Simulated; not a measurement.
## Single-point calculation, with input and output: K$_{2}$TcCl$_{6}$

System: K$_{2}$TcCl$_{6}$ (Fm-3m, 9 atoms in the cell).
Method: DFT r2SCAN, scalar-relativistic, plane waves, PAW, spin-polarised.

The structure derives from a Materials Project entry. Figures and captions count atoms from 1; the log counts them from 0 in places.

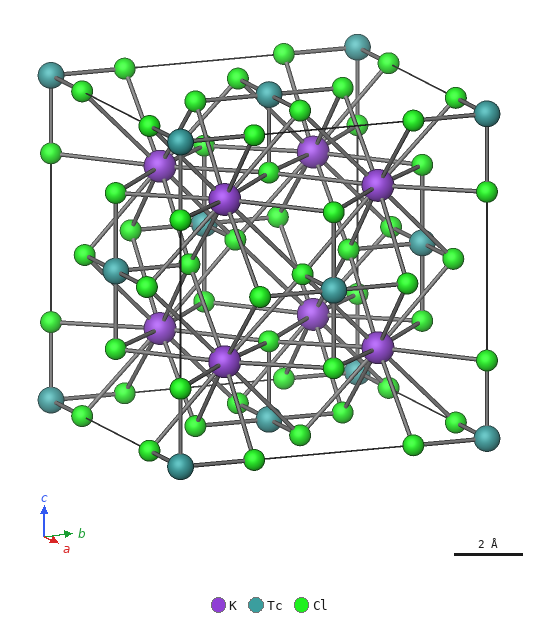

*The structure as given in the input (ball-and-stick view of the cell 4 times as large as that of the calculation, set on its symmetry axes, seen slightly off an axis). An atom can appear more than once, as a periodic image.*

Key numbers

- outcome: converged
- space group (tolerance 0.01 Å): Fm-3m (225)
- electrons treated: 75
- free energy: −15010.5385 eV
- Fermi energy: 3.782 eV
- gap on the k-point mesh: 1.91 eV
- net moment of the cell: 3.00 μB
- integrated absolute moment: 3.29 μB
- pressure: 0.15 GPa
- largest force (length of the vector): 0.003 eV/Å
- hardware: 2 threads of Arm Neoverse N1, 98 GiB of memory available, shared host
- wall time: 2.9 min (CPU time 5.7 min)
- peak memory: 1.8 GiB

Warnings of the run: the state was not tested for a lower one.

Input
```yaml
crystal:
  lattice:
    - [0.0, 4.9127485967, 4.9127485967]
    - [4.9127485967, 0.0, 4.9127485967]
    - [4.9127485967, 4.9127485967, 0.0]
  atoms:
    - { symbol: K, position: [0.75, 0.75, 0.75] }
    - { symbol: K, position: [0.25, 0.25, 0.25] }
    - { symbol: Tc, position: [0.0, 0.0, 0.0], spin: 1.0 }
    - { symbol: Cl, position: [0.75980877, 0.24019123, 0.75980877] }
    - { symbol: Cl, position: [0.24019123, 0.24019123, 0.75980877] }
    - { symbol: Cl, position: [0.75980877, 0.75980877, 0.24019123] }
    - { symbol: Cl, position: [0.24019123, 0.75980877, 0.24019123] }
    - { symbol: Cl, position: [0.24019123, 0.75980877, 0.75980877] }
    - { symbol: Cl, position: [0.75980877, 0.24019123, 0.24019123] }
magnetization:
  spin_polarized: true
basis:
  ecutwfc: 600
  fft_grid_basis: typed
kpoints:
  mp_grid: { grid: [6, 6, 6] }
hamiltonian:
  xc: r2scan
  pseudopotentials: { kind: paw }
scf:
  occupations: { method: gaussian, width: 0.05 }
output:
  forces: true
  stress: true
  eigenvalues: true
  bader: true
  write_density: true
  volumetric_format: npy
  populations: true
  elf: true
```

Run as:
```bash
dft run input.yaml --threads 2 --pin off --max-ram 4096MiB --backend cpu --events-out ev --progress --plain --runs-dir out
```

Log
```
Engine: dft, aarch64-unknown-linux-gnu
Pseudopotentials: kind: paw
Pseudopotential: K, paw, valence charge 9, recommended cutoff 500 eV (meta_gga), K.paw
Pseudopotential: Tc, paw, valence charge 15, recommended cutoff 500 eV (normal), Tc.paw
Pseudopotential: Cl, paw, valence charge 7, recommended cutoff 500 eV (meta_gga), Cl.paw
Functional definition: r2SCAN
  parameter k0 = 0.174
  parameter k1 = 0.065
  parameter a1 = 4.9479
  exchange = r2scan_x(k0 = k0, k1 = k1, a1 = a1)
  correlation = r2scan_c
Crystal: 9 atoms, lattice volume = 237.139 Å³
Basis set: ecut = 600 eV, 7823 PW (Γ), exchange–correlation on 240×240×240 points (64 copies of the dense FFT grid, shifted against one another)
Bands: 47, of which v1, the nominal top of the filled ones, is band 38 counted from 1 (37 counted from 0)
Symmetry: 48 space group operations
Space group: Fm-3m (ITA 225), of the structure as read, at distance tolerance 6.2e-5 Å
Magnetic group: BNS 225.116 (UNI 1618), of the structure as read, at distance tolerance 6.2e-5 Å
k-points: 16 of 216
Non-local potential: K, projectors of the file, l = 0: 3, l = 1: 2, l = 2: 2
Non-local potential: Tc, projectors of the file, l = 0: 3, l = 1: 3, l = 2: 2, l = 3: 2
Non-local potential: Cl, projectors of the file, l = 0: 2, l = 1: 2, l = 2: 2
PAW form: soft (Blöchl's): semilocal exchange-correlation on the pseudo side does not see the compensation charge
PAW frozen core: K, regenerated for the run's functional (the file was generated under x = pbe(κ = 0.804, μ = 0.2195149727645171), c = pbe(β = 0.06672455060314922))
PAW frozen core: Tc, regenerated for the run's functional (the file was generated under x = pbe(κ = 0.804, μ = 0.2195149727645171), c = pbe(β = 0.06672455060314922))
PAW frozen core: Cl, regenerated for the run's functional (the file was generated under x = pbe(κ = 0.804, μ = 0.2195149727645171), c = pbe(β = 0.06672455060314922))
PAW one-centre angular grid: K, 302 points (default); XC on 160 Gauss nodes
PAW one-centre angular grid: Tc, 590 points (default); XC on 160 Gauss nodes
PAW one-centre angular grid: Cl, 302 points (default); XC on 160 Gauss nodes
Initial density: superposition of atomic densities (chi_scale 0.1, normalization cell, long waves kept (reshape's long-wave potential 0.01 eV rms))
Starting moments: Σ|m| = 1 μB on 1 of 9 sites
Initial wavefunctions: pseudopotential atomic-orbital guess
Functional: x = r2scan, c = r2scan; τ floored in thin density (d = 2e-4 eV/Å³)
SCF iter   1: F=—  HF=-15012.785980 eV  |F-HF|=—  |Δ(HF+E_count)|=         —  Δρ=3.33e-2 (↑3.33e-2 ↓2.50e-2)  dr2=1.52e1  dr2_τ=2.54e-1  dr2_m=2.11e-1  M=1.951 μB ∫|m|=1.962 μB  β_m=0.32  ethr=3.10e-3  ⟨swp⟩=10.2  Hψ=7236  notcnv=0  defer=9
Mixer restart at iter 1: flushing history
preconditioner: auto → Kerker (q_TF=auto, 2.252 Å⁻¹)  [metal: Δε(μ)=0.001 eV  Ē_g=12.124 eV  σ=0.050 eV  W_gap=0.01  n_scr=58 (ndim 8)  ℏωp=19.1 eV  f_vac=0.004  D(μ)=9.76/eV (n_scr^D=64)]
spin=Collinear: Kerker preconditioning applied to the charge; magnetization (m = ρ↑ − ρ↓) channel mixes plain (no charge-response kernel on spin).
SCF iter   2: F=—  HF=-15011.386629 eV  |F-HF|=—  |Δ(HF+E_count)|=    1.40e0  Δρ=2.57e-2 (↑2.57e-2 ↓1.66e-2)  dr2=6.22e0  dr2_τ=7.03e-2  dr2_m=3.92e-1  M=2.607 μB ∫|m|=2.614 μB  β_m=0.30  ethr=3.10e-3  ⟨swp⟩=3.3  Hψ=2889  notcnv=0  defer=100  κ⁻¹=1.0e0(r=1)
SCF iter   3: F=—  HF=-15010.426969 eV  |F-HF|=—  |Δ(HF+E_count)|=   9.60e-1  Δρ=1.34e-2 (↑1.28e-2 ↓1.34e-2)  dr2=1.35e0  dr2_τ=5.01e-3  dr2_m=2.54e-1  M=3.000 μB ∫|m|=3.044 μB  β_m=1.00  ethr=3.10e-3  ⟨swp⟩=3.5  Hψ=2853  notcnv=0  defer=103  κ⁻¹=7.1e-2(r=2)
SCF iter   4: F=—  HF=-15010.617557 eV  |F-HF|=—  |Δ(HF+E_count)|=   1.91e-1  Δρ=6.38e-3 (↑5.11e-3 ↓6.38e-3)  dr2=8.08e-1  dr2_τ=3.23e-3  dr2_m=6.77e-3  M=3.000 μB ∫|m|=3.151 μB  β_m=1.00  ethr=1.80e-3  ⟨swp⟩=3.0  Hψ=2656  notcnv=0  defer=126  κ⁻¹=2.9e-2(r=3)
SCF iter   5: F=—  HF=-15010.664276 eV  |F-HF|=—  |Δ(HF+E_count)|=   4.67e-2  Δρ=3.89e-3 (↑3.60e-3 ↓3.89e-3)  dr2=4.42e-1  dr2_τ=1.91e-3  dr2_m=2.84e-3  M=3.000 μB ∫|m|=3.219 μB  β_m=1.00  ethr=1.08e-3  ⟨swp⟩=2.8  Hψ=1814  notcnv=0  defer=126  κ⁻¹=8.6e-3(r=4)
SCF iter   6: F=—  HF=-15010.508353 eV  |F-HF|=—  |Δ(HF+E_count)|=   1.56e-1  Δρ=3.34e-3 (↑2.87e-3 ↓3.34e-3)  dr2=1.33e-1  dr2_τ=2.57e-3  dr2_m=4.22e-3  M=3.000 μB ∫|m|=3.339 μB  β_m=1.00  ethr=5.89e-4  ⟨swp⟩=3.4  Hψ=2861  notcnv=0  defer=129  κ⁻¹=1.2e-3(r=5)
SCF iter   7: F=—  HF=-15010.535425 eV  |F-HF|=—  |Δ(HF+E_count)|=         —  Δρ=2.08e-3 (↑1.67e-3 ↓2.08e-3)  dr2=4.93e-2  dr2_τ=1.07e-3  dr2_m=1.76e-3  M=3.000 μB ∫|m|=3.291 μB  β_m=1.00  ethr=1.77e-4  ⟨swp⟩=3.2  Hψ=2953  notcnv=0  defer=137
Mixer restart at iter 7: flushing history
SCF iter   8: F=—  HF=-15010.537067 eV  |F-HF|=—  |Δ(HF+E_count)|=   1.64e-3  Δρ=1.37e-3 (↑1.30e-3 ↓1.37e-3)  dr2=3.75e-2  dr2_τ=2.63e-4  dr2_m=7.43e-5  M=3.000 μB ∫|m|=3.281 μB  β_m=1.00  ethr=6.57e-5  ⟨swp⟩=1.0  Hψ=1504  notcnv=0  defer=137  κ⁻¹=1.0e0(r=1)
SCF iter   9: F=—  HF=-15010.538998 eV  |F-HF|=—  |Δ(HF+E_count)|=   1.93e-3  Δρ=7.62e-4 (↑7.62e-4 ↓7.04e-4)  dr2=1.76e-2  dr2_τ=8.86e-5  dr2_m=1.42e-4  M=3.000 μB ∫|m|=3.277 μB  β_m=1.00  ethr=5.00e-5  ⟨swp⟩=2.1  Hψ=1774  notcnv=0  defer=137  κ⁻¹=7.7e-2(r=2)
SCF iter  10: F=—  HF=-15010.541448 eV  |F-HF|=—  |Δ(HF+E_count)|=   2.45e-3  Δρ=5.02e-4 (↑5.02e-4 ↓4.98e-4)  dr2=6.29e-3  dr2_τ=2.43e-5  dr2_m=2.25e-5  M=3.000 μB ∫|m|=3.295 μB  β_m=1.00  ethr=2.35e-5  ⟨swp⟩=2.4  Hψ=2635  notcnv=0  defer=137  κ⁻¹=1.0e-2(r=3)
SCF iter  11: F=—  HF=-15010.538338 eV  |F-HF|=—  |Δ(HF+E_count)|=   3.11e-3  Δρ=4.22e-4 (↑4.22e-4 ↓3.11e-4)  dr2=9.61e-4  dr2_τ=3.80e-5  dr2_m=1.63e-4  M=3.000 μB ∫|m|=3.310 μB  β_m=1.00  ethr=8.39e-6  ⟨swp⟩=2.6  Hψ=2604  notcnv=0  defer=136  κ⁻¹=2.6e-3(r=4)
SCF iter  12: F=—  HF=-15010.538461 eV  |F-HF|=—  |Δ(HF+E_count)|=   1.23e-4  Δρ=2.12e-4 (↑2.12e-4 ↓1.82e-4)  dr2=1.64e-4  dr2_τ=6.68e-6  dr2_m=8.24e-6  M=3.000 μB ∫|m|=3.292 μB  β_m=1.00  ethr=1.28e-6  ⟨swp⟩=2.0  Hψ=2627  notcnv=0  defer=136  κ⁻¹=1.1e-3(r=5)
SCF iter  13: F=—  HF=-15010.538518 eV  |F-HF|=—  |Δ(HF+E_count)|=   5.69e-5  Δρ=1.33e-4 (↑1.06e-4 ↓1.33e-4)  dr2=5.92e-5  dr2_τ=2.59e-6  dr2_m=2.36e-6  M=3.000 μB ∫|m|=3.285 μB  β_m=1.00  ethr=2.19e-7  ⟨swp⟩=2.0  Hψ=2549  notcnv=0  defer=136  κ⁻¹=6.8e-4(r=6)
SCF iter  14: F=—  HF=-15010.538489 eV  |F-HF|=—  |Δ(HF+E_count)|=   2.96e-5  Δρ=4.27e-5 (↑3.46e-5 ↓4.27e-5)  dr2=7.63e-6  dr2_τ=2.65e-7  dr2_m=1.15e-6  M=3.000 μB ∫|m|=3.288 μB  β_m=1.00  ethr=7.89e-8  ⟨swp⟩=2.8  Hψ=2843  notcnv=0  defer=136  κ⁻¹=1.9e-4(r=7)
SCF iter  15: F=—  HF=-15010.538499 eV  |F-HF|=—  |Δ(HF+E_count)|=   1.03e-5  Δρ=1.88e-5 (↑1.71e-5 ↓1.88e-5)  dr2=2.18e-6  dr2_τ=5.14e-8  dr2_m=2.43e-8  M=3.000 μB ∫|m|=3.290 μB  β_m=1.00  ethr=1.02e-8  ⟨swp⟩=2.0  Hψ=2606  notcnv=0  defer=136  κ⁻¹=4.7e-5(r=8)
SCF iter  16: F=—  HF=-15010.538499 eV  |F-HF|=—  |Δ(HF+E_count)|=   1.39e-8  Δρ=1.25e-5 (↑1.23e-5 ↓1.25e-5)  dr2=1.21e-6  dr2_τ=2.37e-8  dr2_m=1.56e-8  M=3.000 μB ∫|m|=3.290 μB  β_m=1.00  ethr=2.90e-9  ⟨swp⟩=2.0  Hψ=2640  notcnv=0  defer=136  κ⁻¹=7.5e-6(r=8)
SCF iter  17: F=—  HF=-15010.538499 eV  |F-HF|=—  |Δ(HF+E_count)|=   2.52e-7  Δρ=9.73e-6 (↑7.64e-6 ↓9.73e-6)  dr2=8.44e-7  dr2_τ=1.19e-8  dr2_m=1.02e-8  M=3.000 μB ∫|m|=3.290 μB  β_m=1.00  ethr=1.62e-9  ⟨swp⟩=1.0  Hψ=1504  notcnv=0  defer=136  κ⁻¹=3.1e-6(r=8)
SCF iter  18: F=—  HF=-15010.538499 eV  |F-HF|=—  |Δ(HF+E_count)|=   2.34e-7  Δρ=3.29e-6 (↑3.29e-6 ↓3.17e-6)  dr2=9.33e-8  dr2_τ=2.11e-9  dr2_m=4.21e-9  M=3.000 μB ∫|m|=3.290 μB  β_m=1.00  ethr=1.13e-9  ⟨swp⟩=2.0  Hψ=2635  notcnv=0  defer=136  κ⁻¹=8.4e-7(r=8)
SCF iter  19: F=—  HF=-15010.538499 eV  |F-HF|=—  |Δ(HF+E_count)|=   6.75e-8  Δρ=2.61e-6 (↑2.29e-6 ↓2.61e-6)  dr2=4.22e-8  dr2_τ=1.20e-9  dr2_m=5.60e-10  M=3.000 μB ∫|m|=3.290 μB  β_m=1.00  ethr=1.24e-10  ⟨swp⟩=2.0  Hψ=2492  notcnv=0  defer=136  κ⁻¹=2.7e-6(r=8)
SCF iter  20: F=-15010.538499 eV  HF=-15010.538499 eV  |F-HF|=1.01e-8  |Δ(HF+E_count)|=   3.02e-8  Δρ=1.76e-6 (↑1.46e-6 ↓1.76e-6)  dr2=2.60e-8  dr2_τ=4.90e-10  dr2_m=3.27e-10  M=3.000 μB ∫|m|=3.290 μB  ethr=5.63e-11  ⟨swp⟩=15.1  Hψ=7594  notcnv=0
SCF 1 converged in 20 iterations: F = -15010.538499 eV  dr2 = 2.60e-8
  greatest PAW one-centre occupation: 0.989 electrons in one spin orbital (limit 2), on the K atom at site 1 (counted from 0), in its partial waves of l = 0
```

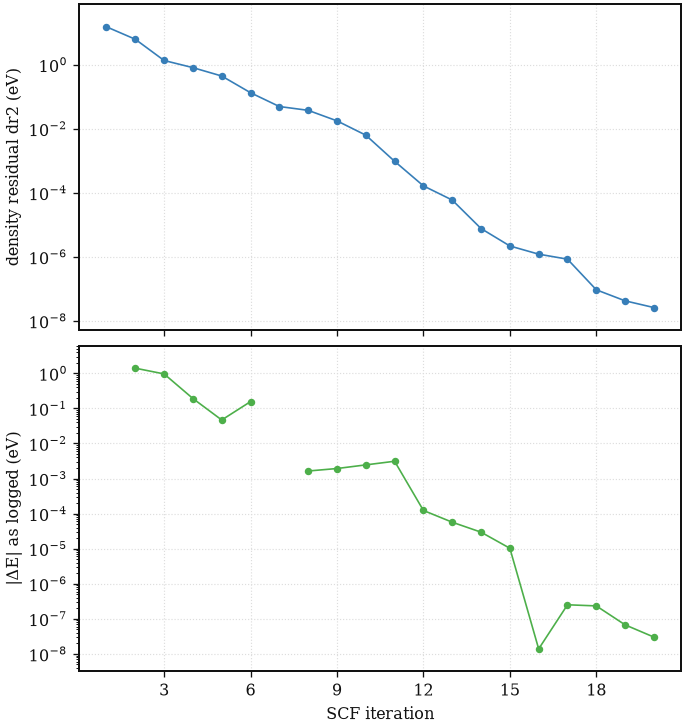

*Convergence of the self-consistent field: density residual dr2 and size of the energy change against the SCF iteration.*

The residual falls at every step.

```
this state was not tested for a lower state beside it, because the mixer in use, unlike msr1, does not test its closes by its own steps (another_mixer; see scf.mixing.algorithm and scf.lower_state_search)
SCF converged after 20 iterations
Magnetization: 3.0000 μB (39.0000 up, 36.0000 down)
Absolute magnetization: 3.2869 μB (∫|ρ↑−ρ↓|, with the PAW one-centre terms)
Spin contamination: 0.0170 ħ² per cell (⟨S²⟩ above its minimum at these occupations)
Per-site moments (μB) at R_I (Å): [(0.00431726151227894, 1.4335094766937728), (0.004317261512279041, 1.4335094766937728), (2.074199630684148, 0.9734992807007711), (0.04678099880869363, 0.9734992807007711), (0.046780998808693575, 0.9734992807007713), (0.04678099880869353, 0.9734992807007711), (0.04678099880869352, 0.9734992807007713), (0.04678099880869357, 0.9734992807007711), (0.04678099880869359, 0.9734992807007713)]
Free energy (F): -15010.538499 eV
Harris-Foulkes:  -15010.538499 eV  (|F-HF|=1.01e-8)
Internal energy: -15010.538499 eV  (E = F + TS)
E sigma→0 (E₀):  -15010.538499 eV
Fermi energy:    3.782089 eV
--- Per-component energies (eV) ---
  E_band       = -692.300767
  E_kinetic    = 2091.951592
  E_local      = -5313.659419  (includes V_loc(G=0)·N_el)
  E_nonlocal   = 480.955434
  E_hartree    = 1806.349053
  E_xc         = -1126.110700
  E_vxc        = -1510.408090  (∫ρ·V_xc dr)
  E_paw        = -8869.238786  (= ΣΔE_a)
  E_vpaw       = -140.674366  (= ΣTr[D̂ρ^β])
  E_aug_tail   = 0.000103  (compensation charges beyond the density's cutoff)
  E_vtau       = 86.829864  (kinetic-family band-sum trace: ∫τ·v_τ [+ j·A + Jᵃ·Aᵃ] dr)
  E_ewald      = -4079.331424
  E_core_change = -1.454353  (= ΣΔE_core)
  E_smearing   = -0.000000  (= −TS)
  E_closure    = 0.000000  (closes the sum)
  Σ components = -15010.538499   (vs F -15010.538499, Δ=0.00e0)
--- Forces (eV/Å), atoms counted from 1 ---
  atom   1  K      0.00000000    -0.00000000    -0.00000000
  atom   2  K      0.00000000     0.00000000    -0.00000000
  atom   3  Tc     0.00000000    -0.00000000    -0.00000000
  atom   4  Cl    -0.00000000    -0.00278098    -0.00000000
  atom   5  Cl    -0.00000000    -0.00000000     0.00278098
  atom   6  Cl    -0.00000000     0.00000000    -0.00278098
  atom   7  Cl     0.00000000     0.00278098     0.00000000
  atom   8  Cl    -0.00278098     0.00000000     0.00000000
  atom   9  Cl     0.00278098    -0.00000000     0.00000000
  max |Σ_I F_I| component: 1.82e-17 eV/Å
--- Stress (GPa, compression-positive) ---
        0.146238      -0.000000       0.000000
       -0.000000       0.146238      -0.000000
       -0.000000      -0.000000       0.146238
  P = ⅓ Tr σ = 0.1462 GPa (1.462 kbar)
--- Band table (eV; the first three rows and the last of 32) ---
  k-point 0 ↑: bands = ["-67.2580", "-38.6136", "-38.6136", "-38.6136", "-26.6412", "-26.6388", "-12.2800", "-11.5016", "-11.5016", "-11.5016", "-11.4843", "-11.4843", "-9.3768", "-9.3768", "-9.3768", "-9.3519", "-9.3519", "-9.3519", "-1.8331", "-1.2730", "-1.2730", "-1.2730", "-1.1361", "-1.1361", "-0.3593", "-0.3593", "-0.3593", "1.3175", "1.3175", "1.3175", "1.8330", "1.8330", "1.8330", "2.1746", "2.1746", "2.1746", "2.2300", "2.2300", "2.2300", "6.3999", "6.3999", "8.5478", "9.6989", "9.9182", "9.9182", "10.2745", "10.8486"]
  k-point 1 ↑: bands = ["-67.2580", "-38.6136", "-38.6136", "-38.6136", "-26.6410", "-26.6389", "-12.2540", "-11.5481", "-11.5286", "-11.5286", "-11.4608", "-11.4608", "-9.3717", "-9.3717", "-9.3619", "-9.3500", "-9.3500", "-9.3438", "-1.7285", "-1.2614", "-1.2541", "-1.2541", "-1.2024", "-1.2024", "-0.4097", "-0.2050", "-0.2050", "1.1768", "1.1768", "1.3613", "1.5225", "1.7938", "1.7938", "2.0761", "2.0761", "2.1175", "2.3241", "2.3448", "2.3448", "6.3167", "6.3167", "8.8205", "9.9041", "10.1182", "10.1182", "10.5384", "10.9548"]
  k-point 2 ↑: bands = ["-67.2580", "-38.6136", "-38.6136", "-38.6136", "-26.6406", "-26.6393", "-12.1902", "-11.6514", "-11.5554", "-11.5554", "-11.4410", "-11.4410", "-9.3604", "-9.3604", "-9.3472", "-9.3472", "-9.3334", "-9.3273", "-1.5342", "-1.3567", "-1.3567", "-1.1573", "-1.1345", "-1.1345", "-0.5251", "0.0652", "0.0652", "0.9404", "0.9404", "0.9895", "1.4766", "1.7679", "1.7679", "1.8496", "1.8496", "1.9761", "2.3889", "2.4855", "2.4855", "6.1684", "6.1684", "9.4995", "10.3057", "10.6384", "10.6384", "11.0808", "11.3958"]
  k-point 15 ↓: bands = ["-65.0536", "-36.1810", "-36.1810", "-36.1810", "-26.6375", "-26.6371", "-12.0388", "-11.6520", "-11.4616", "-11.4539", "-11.4512", "-11.3755", "-9.3425", "-9.3396", "-9.3389", "-9.3290", "-9.3182", "-9.3049", "-1.4275", "-0.9889", "-0.7675", "-0.5672", "-0.2532", "-0.0196", "0.0299", "0.0827", "0.1946", "0.9732", "1.0280", "1.1535", "1.2057", "1.4712", "1.5337", "1.5731", "1.7714", "2.1463", "4.8633", "5.1045", "5.2217", "6.3714", "6.9883", "10.8818", "10.9794", "11.4274", "11.6541", "11.6567", "11.7925"]
--- Löwdin populations: 9 sites ---
  site symbol       q [e]    m [muB]
     0      K      8.2454     0.0091
     1      K      8.2454     0.0091
     2     Tc     13.8338     2.5487
     3     Cl      7.4004     0.0687
     4     Cl      7.4004     0.0687
     5     Cl      7.4004     0.0687
     6     Cl      7.4004     0.0687
     7     Cl      7.4004     0.0687
     8     Cl      7.4004     0.0687
  spilling = 0.003640 (of n_electrons = 75.000000)
--- Bader charges: 9 sites ---
  site symbol  charge [e]  shift [e]    m [muB]
     0      K      0.8943     0.0000     0.0066
     1      K      0.8943     0.0000     0.0066
     2     Tc      1.7222     0.0004     2.4669
     3     Cl     -0.5851     0.0001     0.0866
     4     Cl     -0.5851     0.0001     0.0866
     5     Cl     -0.5851     0.0001     0.0866
     6     Cl     -0.5851     0.0001     0.0866
     7     Cl     -0.5851     0.0001     0.0866
     8     Cl     -0.5851     0.0001     0.0866
  estimated error of the sums over rays = 6.2e-5 e
```

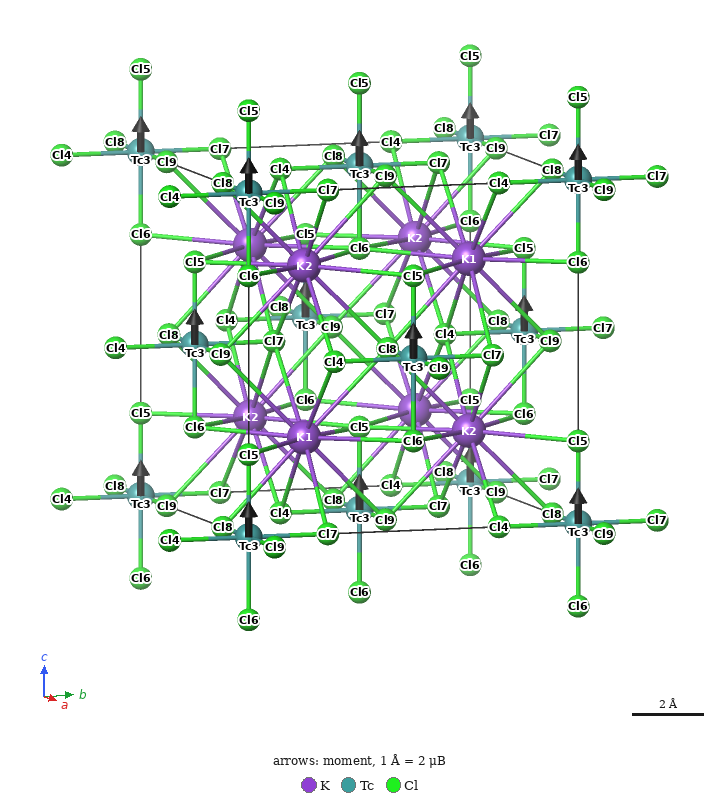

*Magnetic moments of the sites as black arrows (ball-and-stick view of the cell 4 times as large as that of the calculation, set on its symmetry axes, seen slightly off an axis; bonded neighbours outside the cell are drawn too; atoms are numbered from 1 in the order of the input); small moments hardly show. The run is collinear, so the axis drawn is arbitrary.*

Site moments: Tc3 (2.07 μB). They are counted near the atoms and needn't add up to the moment of the cell.
